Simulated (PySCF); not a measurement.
# From one method to the next for SnPb (triplet)

Starting from one script, swap the method and compare what comes out for SnPb (triplet).

Program: PySCF 2.14.0. Level of theory: each script names its method and basis. These are calculated values, not measurements.

1 further run of the same task is left out (it didn't finish).

## 1. The system as given

SnPb (triplet): 2 atoms, charge 0, spin multiplicity 3.

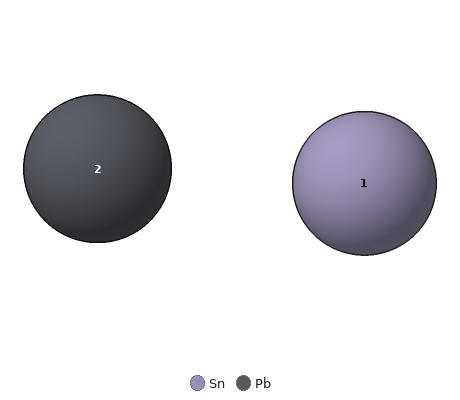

The starting geometry (tin purple, lead dark grey); atoms are numbered from 1 in the order of the file.

## 2. The run that the others are compared with

The input, input.py:

```python
from pyscf import gto, scf
from pyscf.hessian import thermo

mol = gto.M(
    atom='Sn 0 0 0; Pb 0 0 2.882',
    basis='def2-svpd',
    ecp={'Sn': 'def2-svpd', 'Pb': 'def2-svpd'},
    charge=0,
    spin=2,
    verbose=4,
)
mf = scf.UHF(mol)
mf.kernel()
hess = mf.Hessian().kernel()
print('wavenumber (cm^-1) =', thermo.harmonic_analysis(mol, hess)['freq_wavenumber'].round(1))
mf.dip_moment()
print('orbital energies (hartree):', [e[max(0, n-3):n+3].round(4) for e, n in zip(mf.mo_energy, mol.nelec)])
```

Command:

```sh
$ OMP_NUM_THREADS=1 python input.py
```

Standard output:

```text
PySCF version 2.14.0

[INPUT] verbose = 4
[INPUT] num. atoms = 2
[INPUT] num. electrons = 44
[INPUT] charge = 0
[INPUT] spin (= nelec alpha-beta = 2S) = 2
[INPUT] symmetry False subgroup None
[INPUT] Mole.unit = angstrom
[INPUT] Symbol           X                Y                Z      unit          X                Y                Z       unit  Magmom
[INPUT]  1 Sn     0.000000000000   0.000000000000   0.000000000000 AA    0.000000000000   0.000000000000   0.000000000000 Bohr   0.0
[INPUT]  2 Pb     0.000000000000   0.000000000000   2.882000000000 AA    0.000000000000   0.000000000000   5.446190690997 Bohr   0.0

nuclear repulsion = 88.8694552690076
number of shells = 24
number of NR pGTOs = 134
number of NR cGTOs = 64
basis = def2-svpd
ecp = {'Sn': 'def2-svpd', 'Pb': 'def2-svpd'}

******** <class 'pyscf.scf.uhf.UHF'> ********
method = UHF
initial guess = minao
damping factor = 0
level_shift factor = 0
DIIS = <class 'pyscf.scf.diis.CDIIS'>
diis_start_cycle = 1
diis_space = 8
diis_damp = 0
SCF conv_tol = 1e-09
SCF conv_tol_grad = None
SCF max_cycles = 50
direct_scf = True
direct_scf_tol = 1e-13
number electrons alpha = 23  beta = 21
Set gradient conv threshold to 3.16228e-05
init E= -357.038191278845
[... the frontier-level lines of each cycle are left out ...]

cycle= 1 E= -404.33332353562  delta_E= -47.3  |g|= 1.31  |ddm|= 10.5
cycle= 2 E= -405.06881490254  delta_E= -0.735  |g|= 0.531  |ddm|= 4.86
cycle= 3 E= -405.187385813857  delta_E= -0.119  |g|= 0.0797  |ddm|= 0.921
cycle= 4 E= -405.192927728428  delta_E= -0.00554  |g|= 0.0344  |ddm|= 0.242
cycle= 5 E= -405.194022631902  delta_E= -0.00109  |g|= 0.00776  |ddm|= 0.0862
cycle= 6 E= -405.194185787294  delta_E= -0.000163  |g|= 0.0023  |ddm|= 0.0445
cycle= 7 E= -405.194209989341  delta_E= -2.42e-05  |g|= 0.00156  |ddm|= 0.0121
cycle= 8 E= -405.194228600163  delta_E= -1.86e-05  |g|= 0.00105  |ddm|= 0.0131
cycle= 9 E= -405.194244951919  delta_E= -1.64e-05  |g|= 0.000425  |ddm|= 0.0207
cycle= 10 E= -405.194247276308  delta_E= -2.32e-06  |g|= 0.000144  |ddm|= 0.00898
cycle= 11 E= -405.194247428754  delta_E= -1.52e-07  |g|= 8.1e-05  |ddm|= 0.00177
cycle= 12 E= -405.194247470268  delta_E= -4.15e-08  |g|= 5.68e-05  |ddm|= 0.00056
cycle= 13 E= -405.194247504747  delta_E= -3.45e-08  |g|= 2.36e-05  |ddm|= 0.000816
cycle= 14 E= -405.19424750999  delta_E= -5.24e-09  |g|= 6.64e-06  |ddm|= 0.000372
cycle= 15 E= -405.194247510254  delta_E= -2.64e-10  |g|= 1.91e-06  |ddm|= 8.56e-05
Extra cycle  E= -405.194247510261  delta_E= -7.05e-12  |g|= 1.09e-06  |ddm|= 6.51e-06
converged SCF energy = -405.194247510261  <S^2> = 2.0116253  2S+1 = 3.0077402
wavenumber (cm^-1) = [161.4]
Dipole moment(X, Y, Z, Debye): -0.00000,  0.00000,  0.87769
orbital energies (hartree): [array([-0.2541, -0.251 , -0.251 , -0.0069, -0.0069,  0.0554]), array([-0.5835, -0.4548, -0.2388,  0.0011,  0.0011,  0.0572])]
```

Wall time 25 s (1 thread of Arm Neoverse V2, shared host); peak memory 0.14 GiB.

It gives: E(SCF) = -405.194248 Eh, 15 cycles, ⟨S²⟩ = 2.012, μ = 0.88 D, wavenumbers 161 cm⁻¹.

The bond length is a typed value, not an optimised one, so the wavenumber is not that of the minimum. The triplet is typed in the script; nothing here shows that it is the ground state.

## 3. SCF alone

Variant 1 changes step after the SCF: frequency → none.

Changes to input.py since step 2:

```diff
@@ -1,3 +1,2 @@
 from pyscf import gto, scf
-from pyscf.hessian import thermo
 
@@ -13,4 +12,2 @@
 mf.kernel()
-hess = mf.Hessian().kernel()
-print('wavenumber (cm^-1) =', thermo.harmonic_analysis(mol, hess)['freq_wavenumber'].round(1))
 mf.dip_moment()
```

Command:

```sh
$ OMP_NUM_THREADS=1 python input.py
```

Standard output:

```text
[... 36 set-up lines left out, the same as in an earlier log ...]
init E= -357.038191278845
[... the frontier-level lines of each cycle are left out ...]

cycle= 1 E= -404.33332353562  delta_E= -47.3  |g|= 1.31  |ddm|= 10.5
cycle= 2 E= -405.06881490254  delta_E= -0.735  |g|= 0.531  |ddm|= 4.86
cycle= 3 E= -405.187385813857  delta_E= -0.119  |g|= 0.0797  |ddm|= 0.921
cycle= 4 E= -405.192927728428  delta_E= -0.00554  |g|= 0.0344  |ddm|= 0.242
cycle= 5 E= -405.194022631902  delta_E= -0.00109  |g|= 0.00776  |ddm|= 0.0862
cycle= 6 E= -405.194185787294  delta_E= -0.000163  |g|= 0.0023  |ddm|= 0.0445
cycle= 7 E= -405.194209989341  delta_E= -2.42e-05  |g|= 0.00156  |ddm|= 0.0121
cycle= 8 E= -405.194228600163  delta_E= -1.86e-05  |g|= 0.00105  |ddm|= 0.0131
cycle= 9 E= -405.194244951919  delta_E= -1.64e-05  |g|= 0.000425  |ddm|= 0.0207
cycle= 10 E= -405.194247276308  delta_E= -2.32e-06  |g|= 0.000144  |ddm|= 0.00898
cycle= 11 E= -405.194247428754  delta_E= -1.52e-07  |g|= 8.1e-05  |ddm|= 0.00177
cycle= 12 E= -405.194247470268  delta_E= -4.15e-08  |g|= 5.68e-05  |ddm|= 0.00056
cycle= 13 E= -405.194247504747  delta_E= -3.45e-08  |g|= 2.36e-05  |ddm|= 0.000816
cycle= 14 E= -405.19424750999  delta_E= -5.24e-09  |g|= 6.64e-06  |ddm|= 0.000372
cycle= 15 E= -405.194247510254  delta_E= -2.64e-10  |g|= 1.91e-06  |ddm|= 8.56e-05
Extra cycle  E= -405.194247510261  delta_E= -7.05e-12  |g|= 1.09e-06  |ddm|= 6.51e-06
converged SCF energy = -405.194247510261  <S^2> = 2.0116253  2S+1 = 3.0077402
Dipole moment(X, Y, Z, Debye): -0.00000,  0.00000,  0.87769
orbital energies (hartree): [array([-0.2541, -0.251 , -0.251 , -0.0069, -0.0069,  0.0554]), array([-0.5835, -0.4548, -0.2388,  0.0011,  0.0011,  0.0572])]
```

Run time: 1.2 s. Hardware: 1 thread of Arm Neoverse V2, shared host.

This run: E(SCF) = -405.194248 Eh (no change), 15 cycles, ⟨S²⟩ = 2.012, μ = 0.88 D.

The bond length is a typed value, not an optimised one.

## 4. MP2

Variant 2 changes step after the SCF: frequency → mp2; frozen orbitals: none → 8.

The input, input.py:

```python
from pyscf import gto, scf, mp

mol = gto.M(
    atom='Sn 0 0 0; Pb 0 0 2.882',
    basis='def2-svpd',
    ecp={'Sn': 'def2-svpd', 'Pb': 'def2-svpd'},
    charge=0,
    spin=2,
    verbose=4,
)
mf = scf.UHF(mol)
mf.kernel()
mp.MP2(mf, frozen=8).kernel()
mf.dip_moment()
print('orbital energies (hartree):', [e[max(0, n-3):n+3].round(4) for e, n in zip(mf.mo_energy, mol.nelec)])
```

Command:

```sh
$ OMP_NUM_THREADS=1 python input.py
```

Standard output:

```text
[... 36 set-up lines left out, the same as in an earlier log ...]
init E= -357.038191278845
[... the frontier-level lines of each cycle are left out ...]

cycle= 1 E= -404.33332353562  delta_E= -47.3  |g|= 1.31  |ddm|= 10.5
cycle= 2 E= -405.06881490254  delta_E= -0.735  |g|= 0.531  |ddm|= 4.86
cycle= 3 E= -405.187385813857  delta_E= -0.119  |g|= 0.0797  |ddm|= 0.921
cycle= 4 E= -405.192927728428  delta_E= -0.00554  |g|= 0.0344  |ddm|= 0.242
cycle= 5 E= -405.194022631902  delta_E= -0.00109  |g|= 0.00776  |ddm|= 0.0862
cycle= 6 E= -405.194185787294  delta_E= -0.000163  |g|= 0.0023  |ddm|= 0.0445
cycle= 7 E= -405.194209989341  delta_E= -2.42e-05  |g|= 0.00156  |ddm|= 0.0121
cycle= 8 E= -405.194228600163  delta_E= -1.86e-05  |g|= 0.00105  |ddm|= 0.0131
cycle= 9 E= -405.194244951919  delta_E= -1.64e-05  |g|= 0.000425  |ddm|= 0.0207
cycle= 10 E= -405.194247276308  delta_E= -2.32e-06  |g|= 0.000144  |ddm|= 0.00898
cycle= 11 E= -405.194247428754  delta_E= -1.52e-07  |g|= 8.1e-05  |ddm|= 0.00177
cycle= 12 E= -405.194247470268  delta_E= -4.15e-08  |g|= 5.68e-05  |ddm|= 0.00056
cycle= 13 E= -405.194247504747  delta_E= -3.45e-08  |g|= 2.36e-05  |ddm|= 0.000816
cycle= 14 E= -405.19424750999  delta_E= -5.24e-09  |g|= 6.64e-06  |ddm|= 0.000372
cycle= 15 E= -405.194247510254  delta_E= -2.64e-10  |g|= 1.91e-06  |ddm|= 8.56e-05
Extra cycle  E= -405.194247510261  delta_E= -7.05e-12  |g|= 1.09e-06  |ddm|= 6.51e-06
converged SCF energy = -405.194247510261  <S^2> = 2.0116253  2S+1 = 3.0077402

******** <class 'pyscf.mp.ump2.UMP2'> ********
nocc = (np.int64(15), np.int64(13)), nmo = (56, 56)
frozen orbitals 8
E(UMP2) = -405.355450462135  E_corr = -0.161202951874785
E(SCS-UMP2) = -405.343530629291  E_corr = -0.149283119030225
E_corr(same-spin) = -0.0509543344840577
E_corr(oppo-spin) = -0.110248617390727
Dipole moment(X, Y, Z, Debye): -0.00000,  0.00000,  0.87769
orbital energies (hartree): [array([-0.2541, -0.251 , -0.251 , -0.0069, -0.0069,  0.0554]), array([-0.5835, -0.4548, -0.2388,  0.0011,  0.0011,  0.0572])]
```

Wall time 1.5 s (1 thread of Arm Neoverse V2, shared host); peak memory 0.15 GiB.

This run: E(SCF) = -405.194248 Eh (no change), 15 cycles, E(MP2) − E(SCF) = -0.16120 Eh, ⟨S²⟩ = 2.012, μ = 0.88 D (of the SCF density).

The bond length is a typed value, not an optimised one.

## 5. Blyp (UKS)

Variant 3 changes functional: none (Hartree–Fock) → blyp; SCF type: UHF → UKS; step after the SCF: frequency → analyze.

The input, input.py:

```python
from pyscf import gto, dft

mol = gto.M(
    atom='Sn 0 0 0; Pb 0 0 2.882',
    basis='def2-svpd',
    ecp={'Sn': 'def2-svpd', 'Pb': 'def2-svpd'},
    charge=0,
    spin=2,
    verbose=4,
)
mf = dft.UKS(mol, xc='blyp')
mf.kernel()
mf.mulliken_pop()
mf.dip_moment()
print('orbital energies (hartree):', [e[max(0, n-3):n+3].round(4) for e, n in zip(mf.mo_energy, mol.nelec)])
```

Command:

```sh
$ OMP_NUM_THREADS=1 python input.py
```

Standard output:

```text
[... 20 set-up lines left out, the same as in an earlier log ...]
******** <class 'pyscf.dft.uks.UKS'> ********
method = UKS
[... 13 set-up lines left out, the same as in an earlier log ...]
XC library pyscf.dft.libxc version 7.0.0
    S. Lehtola, C. Steigemann, M. J.T. Oliveira, and M. A.L. Marques.,  SoftwareX 7, 1–5 (2018)
XC functionals = blyp
    A. D. Becke.,  Phys. Rev. A 38, 3098 (1988)
    C. Lee, W. Yang, and R. G. Parr.,  Phys. Rev. B 37, 785 (1988)
    B. Miehlich, A. Savin, H. Stoll, and H. Preuss.,  Chem. Phys. Lett. 157, 200 (1989)
radial grids:
    Treutler-Ahlrichs [JCP 102, 346 (1995); DOI:10.1063/1.469408] (M4) radial grids
[... 1 set-up line left out, the same as in an earlier log ...]
becke partition: Becke, JCP 88, 2547 (1988); DOI:10.1063/1.454033
pruning grids: <function nwchem_prune>
grids dens level: 3
symmetrized grids: False
atomic radii adjust function: <function treutler_atomic_radii_adjust>
small_rho_cutoff = 0
[... 1 set-up line left out, the same as in an earlier log ...]
tot grids = 45192
init E= -360.593659022011
[... the frontier-level lines of each cycle are left out ...]

cycle= 1 E= -405.478210925786  delta_E= -44.9  |g|= 1.99  |ddm|=   12

cycle= 2 E= -401.981455783499  delta_E=  3.5  |g|= 3.06  |ddm|= 10.4

cycle= 3 E= -406.204821957152  delta_E= -4.22  |g|= 0.818  |ddm|= 7.02

cycle= 4 E= -405.628622821637  delta_E= 0.576  |g|= 0.977  |ddm|= 3.13
cycle= 5 E= -407.095066120102  delta_E= -1.47  |g|= 0.0371  |ddm|= 2.23
cycle= 6 E= -407.096716513293  delta_E= -0.00165  |g|= 0.0287  |ddm|= 0.239
cycle= 7 E= -407.097717922773  delta_E= -0.001  |g|= 0.0055  |ddm|= 0.074
cycle= 8 E= -407.097740059666  delta_E= -2.21e-05  |g|= 0.00374  |ddm|= 0.0191
cycle= 9 E= -407.097758591171  delta_E= -1.85e-05  |g|= 0.00123  |ddm|= 0.0101
cycle= 10 E= -407.097760714255  delta_E= -2.12e-06  |g|= 0.000181  |ddm|= 0.00242
cycle= 11 E= -407.097760738974  delta_E= -2.47e-08  |g|= 8.9e-05  |ddm|= 0.000403
cycle= 12 E= -407.0977607502  delta_E= -1.12e-08  |g|= 1.38e-05  |ddm|= 0.00018
cycle= 13 E= -407.097760750464  delta_E= -2.64e-10  |g|= 2.49e-06  |ddm|= 3.52e-05
Extra cycle  E= -407.097760750308  delta_E= 1.55e-10  |g|= 1.1e-05  |ddm|= 2.77e-05
converged SCF energy = -407.097760750308  <S^2> = 2.0014273  2S+1 = 3.0009514
 ** Mulliken pop       alpha | beta **
pop of  0 Sn 4s        0.80048 | 0.80047
pop of  0 Sn 5s        0.21828 | 0.21847
pop of  0 Sn 6s        0.71231 | 0.72902
pop of  0 Sn 7s        0.21288 | 0.17129
pop of  0 Sn 8s        0.02463 | 0.03529
pop of  0 Sn 4px       0.54097 | 0.54984
pop of  0 Sn 4py       0.54097 | 0.54984
pop of  0 Sn 4pz       0.53843 | 0.53849
pop of  0 Sn 5px       0.46036 | 0.44890
pop of  0 Sn 5py       0.46036 | 0.44890
pop of  0 Sn 5pz       0.46397 | 0.46401
pop of  0 Sn 6px       0.23189 | 0.00129
pop of  0 Sn 6py       0.23189 | 0.00129
pop of  0 Sn 6pz       0.29516 | 0.29849
pop of  0 Sn 7px       0.26306 | 0.00011
pop of  0 Sn 7py       0.26306 | 0.00011
pop of  0 Sn 7pz       0.21832 | 0.21344
pop of  0 Sn 4dxy      0.96724 | 0.96961
pop of  0 Sn 4dyz      0.96773 | 0.96878
pop of  0 Sn 4dz^2     0.96745 | 0.96852
pop of  0 Sn 4dxz      0.96773 | 0.96878
pop of  0 Sn 4dx2-y2    0.96724 | 0.96961
pop of  0 Sn 5dxy      0.03334 | 0.03089
pop of  0 Sn 5dyz      0.03781 | 0.03184
pop of  0 Sn 5dz^2     0.04074 | 0.03870
pop of  0 Sn 5dxz      0.03781 | 0.03184
pop of  0 Sn 5dx2-y2    0.03334 | 0.03089
pop of  0 Sn 6dxy     -0.00057 | -0.00050
pop of  0 Sn 6dyz      0.00508 | -0.00074
pop of  0 Sn 6dz^2     0.00281 | 0.00558
pop of  0 Sn 6dxz      0.00508 | -0.00074
pop of  0 Sn 6dx2-y2   -0.00057 | -0.00050
pop of  1 Pb 5s        1.50510 | 1.50524
pop of  1 Pb 6s       -0.47159 | -0.47146
pop of  1 Pb 7s        0.67021 | 0.68672
pop of  1 Pb 8s        0.26855 | 0.24018
pop of  1 Pb 9s        0.00546 | 0.01175
pop of  1 Pb 5px       0.55861 | 0.56848
pop of  1 Pb 5py       0.55861 | 0.56848
pop of  1 Pb 5pz       0.55569 | 0.55560
pop of  1 Pb 6px       0.44574 | 0.43364
pop of  1 Pb 6py       0.44574 | 0.43364
pop of  1 Pb 6pz       0.45001 | 0.45023
pop of  1 Pb 7px       0.22053 | -0.00271
pop of  1 Pb 7py       0.22053 | -0.00271
pop of  1 Pb 7pz       0.28678 | 0.29366
pop of  1 Pb 8px       0.25773 | 0.00084
pop of  1 Pb 8py       0.25773 | 0.00084
pop of  1 Pb 8pz       0.22346 | 0.23198
pop of  1 Pb 5dxy      0.96266 | 0.96602
pop of  1 Pb 5dyz      0.96302 | 0.96443
pop of  1 Pb 5dz^2     0.96241 | 0.96400
pop of  1 Pb 5dxz      0.96302 | 0.96443
pop of  1 Pb 5dx2-y2    0.96266 | 0.96602
pop of  1 Pb 6dxy      0.03785 | 0.03436
pop of  1 Pb 6dyz      0.04233 | 0.03574
pop of  1 Pb 6dz^2     0.04408 | 0.04189
pop of  1 Pb 6dxz      0.04233 | 0.03574
pop of  1 Pb 6dx2-y2    0.03785 | 0.03436
pop of  1 Pb 7dxy     -0.00052 | -0.00038
pop of  1 Pb 7dyz      0.00513 | -0.00046
pop of  1 Pb 7dz^2     0.00441 | 0.00841
pop of  1 Pb 7dxz      0.00513 | -0.00046
pop of  1 Pb 7dx2-y2   -0.00052 | -0.00038
In total            23.00000 | 21.00000
 ** Mulliken atomic charges   ( Nelec_alpha | Nelec_beta ) **
charge of  0Sn =      0.00889  (    11.50927     10.48183 )
charge of  1Pb =     -0.00889  (    11.49073     10.51817 )
Dipole moment(X, Y, Z, Debye):  0.00000, -0.00000,  0.49437
orbital energies (hartree): [array([-0.1606, -0.1606, -0.1568, -0.0992, -0.0992, -0.0214]), array([-0.4401, -0.3468, -0.1472, -0.1372, -0.1372, -0.0789])]
```

Run time: 4.8 s. Hardware: 1 thread of Arm Neoverse V2, shared host; peak memory 0.24 GiB.

Result: E(SCF) = -407.097761 Eh, 13 cycles, ⟨S²⟩ = 2.001, μ = 0.49 D.

The bond length is a typed value, not an optimised one.

## 6. Population analysis

Variant 4 changes step after the SCF: frequency → analyze.

Changes to input.py since step 2:

```diff
@@ -1,3 +1,2 @@
 from pyscf import gto, scf
-from pyscf.hessian import thermo
 
@@ -13,4 +12,3 @@
 mf.kernel()
-hess = mf.Hessian().kernel()
-print('wavenumber (cm^-1) =', thermo.harmonic_analysis(mol, hess)['freq_wavenumber'].round(1))
+mf.mulliken_pop()
 mf.dip_moment()
```

Command:

```sh
$ OMP_NUM_THREADS=1 python input.py
```

Standard output:

```text
[... 36 set-up lines left out, the same as in an earlier log ...]
init E= -357.038191278845
[... the frontier-level lines of each cycle are left out ...]

cycle= 1 E= -404.33332353562  delta_E= -47.3  |g|= 1.31  |ddm|= 10.5
cycle= 2 E= -405.06881490254  delta_E= -0.735  |g|= 0.531  |ddm|= 4.86
cycle= 3 E= -405.187385813857  delta_E= -0.119  |g|= 0.0797  |ddm|= 0.921
cycle= 4 E= -405.192927728428  delta_E= -0.00554  |g|= 0.0344  |ddm|= 0.242
cycle= 5 E= -405.194022631902  delta_E= -0.00109  |g|= 0.00776  |ddm|= 0.0862
cycle= 6 E= -405.194185787294  delta_E= -0.000163  |g|= 0.0023  |ddm|= 0.0445
cycle= 7 E= -405.194209989341  delta_E= -2.42e-05  |g|= 0.00156  |ddm|= 0.0121
cycle= 8 E= -405.194228600163  delta_E= -1.86e-05  |g|= 0.00105  |ddm|= 0.0131
cycle= 9 E= -405.194244951919  delta_E= -1.64e-05  |g|= 0.000425  |ddm|= 0.0207
cycle= 10 E= -405.194247276308  delta_E= -2.32e-06  |g|= 0.000144  |ddm|= 0.00898
cycle= 11 E= -405.194247428754  delta_E= -1.52e-07  |g|= 8.1e-05  |ddm|= 0.00177
cycle= 12 E= -405.194247470268  delta_E= -4.15e-08  |g|= 5.68e-05  |ddm|= 0.00056
cycle= 13 E= -405.194247504747  delta_E= -3.45e-08  |g|= 2.36e-05  |ddm|= 0.000816
cycle= 14 E= -405.19424750999  delta_E= -5.24e-09  |g|= 6.64e-06  |ddm|= 0.000372
cycle= 15 E= -405.194247510254  delta_E= -2.64e-10  |g|= 1.91e-06  |ddm|= 8.56e-05
Extra cycle  E= -405.194247510261  delta_E= -7.05e-12  |g|= 1.09e-06  |ddm|= 6.51e-06
converged SCF energy = -405.194247510261  <S^2> = 2.0116253  2S+1 = 3.0077402
 ** Mulliken pop       alpha | beta **
pop of  0 Sn 4s        0.79907 | 0.79896
pop of  0 Sn 5s        0.21470 | 0.21532
pop of  0 Sn 6s        0.57328 | 0.62138
pop of  0 Sn 7s        0.37798 | 0.29662
pop of  0 Sn 8s        0.00535 | 0.00540
pop of  0 Sn 4px       0.54171 | 0.54966
pop of  0 Sn 4py       0.54171 | 0.54966
pop of  0 Sn 4pz       0.53844 | 0.53799
pop of  0 Sn 5px       0.45838 | 0.44790
pop of  0 Sn 5py       0.45838 | 0.44790
pop of  0 Sn 5pz       0.46313 | 0.46389
pop of  0 Sn 6px       0.19574 | 0.00255
pop of  0 Sn 6py       0.19574 | 0.00255
pop of  0 Sn 6pz       0.27302 | 0.29496
pop of  0 Sn 7px       0.30273 | -0.00002
pop of  0 Sn 7py       0.30273 | -0.00002
pop of  0 Sn 7pz       0.24865 | 0.22794
pop of  0 Sn 4dxy      0.97551 | 0.97967
pop of  0 Sn 4dyz      0.97598 | 0.97796
pop of  0 Sn 4dz^2     0.97571 | 0.97733
pop of  0 Sn 4dxz      0.97598 | 0.97796
pop of  0 Sn 4dx2-y2    0.97551 | 0.97967
pop of  0 Sn 5dxy      0.02470 | 0.02059
pop of  0 Sn 5dyz      0.03422 | 0.02237
pop of  0 Sn 5dz^2     0.03356 | 0.03316
pop of  0 Sn 5dxz      0.03422 | 0.02237
pop of  0 Sn 5dx2-y2    0.02470 | 0.02059
pop of  0 Sn 6dxy     -0.00019 | -0.00027
pop of  0 Sn 6dyz      0.01940 | -0.00027
pop of  0 Sn 6dz^2    -0.00139 | -0.00051
pop of  0 Sn 6dxz      0.01940 | -0.00027
pop of  0 Sn 6dx2-y2   -0.00019 | -0.00027
pop of  1 Pb 5s        1.49563 | 1.49631
pop of  1 Pb 6s       -0.47298 | -0.47255
pop of  1 Pb 7s        0.57223 | 0.61942
pop of  1 Pb 8s        0.37456 | 0.32379
pop of  1 Pb 9s        0.00276 | -0.00143
pop of  1 Pb 5px       0.55828 | 0.56616
pop of  1 Pb 5py       0.55828 | 0.56616
pop of  1 Pb 5pz       0.55368 | 0.55298
pop of  1 Pb 6px       0.44102 | 0.43005
pop of  1 Pb 6py       0.44102 | 0.43005
pop of  1 Pb 6pz       0.44800 | 0.44920
pop of  1 Pb 7px       0.18036 | 0.00390
pop of  1 Pb 7py       0.18036 | 0.00390
pop of  1 Pb 7pz       0.28104 | 0.31011
pop of  1 Pb 8px       0.26551 | -0.00007
pop of  1 Pb 8py       0.26551 | -0.00007
pop of  1 Pb 8pz       0.23872 | 0.23872
pop of  1 Pb 5dxy      0.97166 | 0.97801
pop of  1 Pb 5dyz      0.97161 | 0.97478
pop of  1 Pb 5dz^2     0.97065 | 0.97315
pop of  1 Pb 5dxz      0.97161 | 0.97478
pop of  1 Pb 5dx2-y2    0.97166 | 0.97801
pop of  1 Pb 6dxy      0.02832 | 0.02206
pop of  1 Pb 6dyz      0.03908 | 0.02508
pop of  1 Pb 6dz^2     0.03636 | 0.03614
pop of  1 Pb 6dxz      0.03908 | 0.02508
pop of  1 Pb 6dx2-y2    0.02832 | 0.02206
pop of  1 Pb 7dxy     -0.00000 | -0.00006
pop of  1 Pb 7dyz      0.01599 | -0.00005
pop of  1 Pb 7dz^2    -0.00216 | 0.00173
pop of  1 Pb 7dxz      0.01599 | -0.00005
pop of  1 Pb 7dx2-y2   -0.00000 | -0.00006
In total            23.00000 | 21.00000
 ** Mulliken atomic charges   ( Nelec_alpha | Nelec_beta ) **
charge of  0Sn =     -0.03059  (    11.55786     10.47272 )
charge of  1Pb =      0.03059  (    11.44214     10.52728 )
Dipole moment(X, Y, Z, Debye): -0.00000,  0.00000,  0.87769
orbital energies (hartree): [array([-0.2541, -0.251 , -0.251 , -0.0069, -0.0069,  0.0554]), array([-0.5835, -0.4548, -0.2388,  0.0011,  0.0011,  0.0572])]
```

Run time: 1.2 s. Hardware: 1 thread of Arm Neoverse V2, shared host.

Outcome: E(SCF) = -405.194248 Eh (no change), 15 cycles, ⟨S²⟩ = 2.012, μ = 0.88 D.

The bond length is a typed value, not an optimised one.

## 7. Side by side

| run | E(SCF) (hartree) | from base (eV) | cycles | gap, α spin (eV) | SCF dipole (D) | after the SCF |
| --- | --- | --- | --- | --- | --- | --- |
| base | -405.194248 | 0 | 15 | 6.64 | 0.88 | highest mode 161 cm⁻¹ |
| SCF alone | -405.194248 | 0.0000 | 15 | 6.64 | 0.88 | n/a |
| MP2 | -405.194248 | 0.0000 | 15 | 6.64 | 0.88 | MP2 correlation -4.387 eV, core frozen |
| blyp (UKS) | -407.097761 | not comparable | 13 | 1.57 | 0.49 | n/a |
| population analysis | -405.194248 | 0.0000 | 15 | 6.64 | 0.88 | n/a |

Wall time on 1 thread of Arm Neoverse V2, shared host, start-up included: base 25 s; SCF alone 1.2 s; MP2 1.5 s; blyp (UKS) 4.8 s; population analysis 1.2 s.

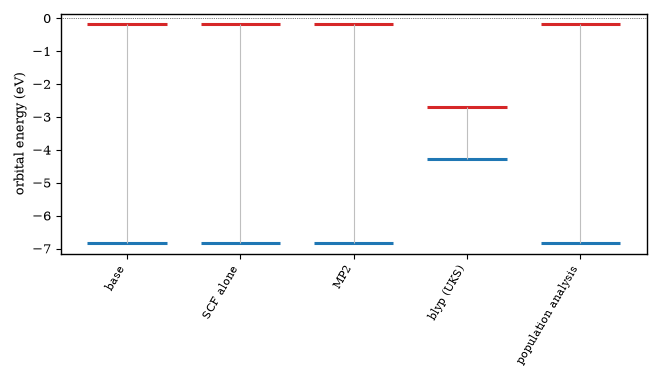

Highest filled (blue) and lowest empty (red) level of each run. Open-shell runs show the α spin alone.

What this shows: A lower total energy from another functional means nothing by itself.
